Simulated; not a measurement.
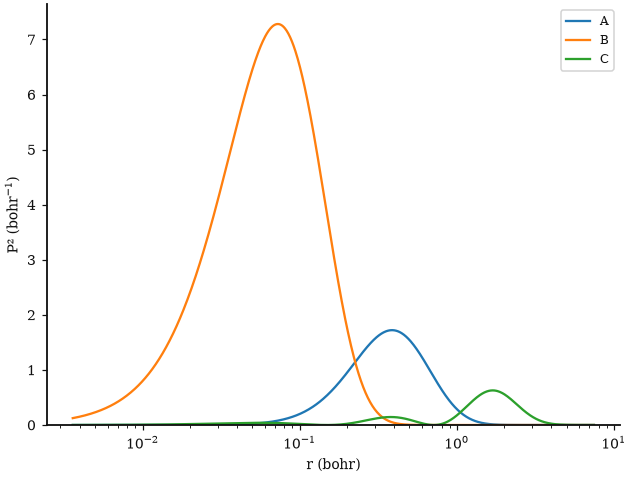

The Si²⁺ ion in the configuration [Ne] 3s2. Level of theory: scalar-relativistic Kohn-Sham, PBE, spin-unpolarised, spherical densities, finite nucleus. Computed with the in-house radial solver.

The plot shows the radial probability densities P² of 3s, 1s and 2p.

Q: Which curve belongs to which orbital?

Answer: A is 2p; B is 1s; C is 3s. 1s: outer maximum at 0.0726 bohr, ⟨r⟩ = 0.111 bohr, 0 nodes, eigenvalue −1808 eV; 2p: outer maximum at 0.387 bohr, ⟨r⟩ = 0.536 bohr, 0 nodes, eigenvalue −116.9 eV; 3s: outer maximum at 1.69 bohr, ⟨r⟩ = 1.95 bohr, 2 nodes, eigenvalue −28.5 eV.

Time and hardware: the run behind this took 0.08 s of wall time on one thread (processor not recorded).
